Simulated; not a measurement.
# Optical absorption of Mg₂Si by LDA, PBE and PBEsol

Mg₂Si (space group Fm3̄m, No. 225), with a = 6.350 Å. The same cell was run with LDA, PBE and PBEsol on 10 × 10 × 10 k-points with the bands interpolated in between, from independent transitions between the bands. The plot shows ε₂.

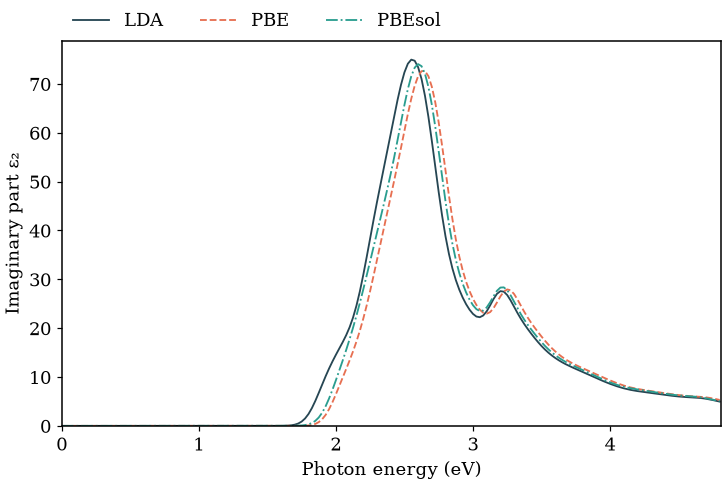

| functional | smallest vertical gap (eV) | ε∞ | one peak of ε₂ (eV) |
| --- | --- | --- | --- |
| LDA | 1.73 | 17.75 | 2.6 |
| PBE | 1.88 | 16.72 | 2.6 |
| PBEsol | 1.81 | 17.21 | 2.6 |

PBE opens the widest vertical gap, 1.88 eV, 0.15 eV more than LDA, and has the lowest ε∞. Local fields are left out. With LDA the smallest gap of all, 0.16 eV, is indirect; the weak absorption that sets in there needs phonons and is missing here. All of these functionals as a rule give too small a gap.

Values given without a source come from calculations.

Wall times of the underlying runs (SCF, optical response and bands, Mg2Si, 3 atoms, k-mesh 6×6×6, cutoff 420 eV, dense mesh 10×10×10), all on 4 threads of Intel Xeon Platinum 8488C (Sapphire Rapids), shared host:

| level | wall time |
| --- | --- |
| PBEsol | 8.7 s |
| LDA | 8.5 s |
| PBE | 6.9 s |
